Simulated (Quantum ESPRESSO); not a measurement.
# Band structure of BeTe

BeTe (space group F4̄3m, No. 216), a = 5.540 Å. These bands were computed with PBE in Quantum ESPRESSO (a plane-wave cutoff of 1197 eV). Dots are the computed points. Zero is the top of the valence band.

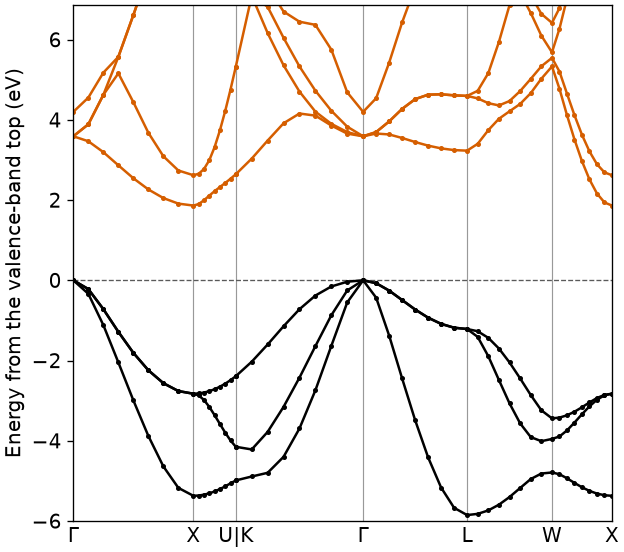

On the lines shown, the highest filled state is at Γ, the lowest empty one at X. That makes an indirect gap of 1.86 eV. Vertical transitions start at 3.59 eV, at Γ. The uppermost set of filled bands, three in number, spans 5.9 eV on these lines. PBE as a rule gives too small a gap, so the measured one is probably larger. Spin–orbit coupling is left out; with Te in the crystal it would split and shift some of these bands, gaps included.

| point | highest filled (eV) | lowest empty (eV) | difference (eV) |
| --- | --- | --- | --- |
| Γ | 0.00 | 3.59 | 3.59 |
| X | −2.83 | 1.86 | 4.69 |
| U | −2.39 | 2.64 | 5.03 |
| K | −2.39 | 2.64 | 5.03 |
| L | −1.21 | 3.23 | 4.45 |
| W | −3.44 | 5.33 | 8.77 |

Measured cost of this study's runs, whether or not they are used above (Quantum ESPRESSO's pw.x, PBE, BeTe, 2 atoms, cutoff 88 Ry), all on 4 MPI ranks of Arm Neoverse V1, shared host:

| run | k-mesh | wall time |
| --- | --- | --- |
| SCF | 6×6×6 | 6.5 s |
| bands at fixed density | – | 5.2 s |

Each time is that of one step. Some steps read the files of earlier runs, which need not all be listed here.

[This study's Quantum ESPRESSO runs used version 7.5.]
